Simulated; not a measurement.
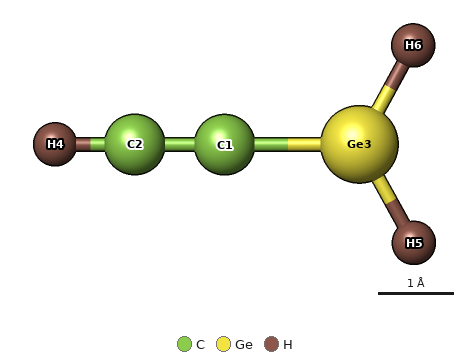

*The input geometry (ball-and-stick view, seen on its broad side; atoms are numbered from 1 in the order of the input). Sticks mark near contacts.*

C₂H₃Ge (charge +1): single-point calculation

C₂H₃Ge, charge +1, computed with RKS PBE-D4/def2-TZVPP.

The geometry is a minimum found at another level. The geometry comes from this level: PBE0-D4/def2-TZVP.

The input:
```yaml
crystal:
  periodic: [false, false, false]
  atoms:
    - {symbol: C, position_ang: [-0.188272, -0.527603, 0.099936]}
    - {symbol: C, position_ang: [-0.597436, -1.645111, 0.318998]}
    - {symbol: Ge, position_ang: [0.419722, 1.153117, -0.224316]}
    - {symbol: H, position_ang: [-0.959992, -2.635667, 0.513348]}
    - {symbol: H, position_ang: [1.823595, 1.327291, -0.779036]}
    - {symbol: H, position_ang: [-0.497607, 2.327973, 0.071059]}
basis:
  gaussian: {orbitals: def2-TZVPP}
total_charge: 1
hamiltonian: {xc: pbe, dispersion: d4}
```

Run on 2 threads of Intel Xeon, 11 GiB of memory available, shared host.

Launched with:
```bash
dft run in.yaml --threads 2 --pin off --events-out ev --progress --plain --max-ram 4352MiB
```

What the program printed:
```
Functional definition: PBE
  name "PBE"
  cite "Perdew, Burke & Ernzerhof, Phys. Rev. Lett. 77, 3865 (1996) doi:10.1103/PhysRevLett.77.3865"
  parent pbe
  parameter kappa = 0.804
  parameter beta = 0.06672455060314922
  exchange = pbe_x(kappa = kappa, mu = beta*pi^2/3)
  correlation = pbe_c(beta = beta)
895 factors; their error is unknown
mean field evaluation 1: about -58604.6195 eV, gradient 7.8e1 eV
mean field evaluation 2: about -58468.9950 eV, gradient 1.7e2 eV
mean field evaluation 4: about -58613.5074 eV, gradient 5.0e1 eV
mean field evaluation 8: about -58619.6298 eV, gradient 2.2e-1 eV
mean field evaluation 16: about -58619.6120 eV, gradient 2.0e-4 eV
mean field -58619.61203222 eV, -2154.2310083839 hartree, gradient 6.4e-5 eV, S^2 0.000000; 0 other end points of the search recorded, 0 dependent functions left out
reference -58619.61206686 eV, -2154.2310096568 hartree; 23, 23 occupied and 129, 129 virtual orbitals, 895 factors
Total energy: -58619.69361090 eV, -2154.2340063453 hartree
```

Results in brief:

```csv
quantity,value
outcome,converged
total energy,−58619.6936 eV
mean-field energy,−58619.6121 eV
dispersion energy,−0.0815 eV
SCF solution under orbital rotations,stable
wall time,1.4 s (CPU time 2.5 s)
peak memory,0.16 GiB
```
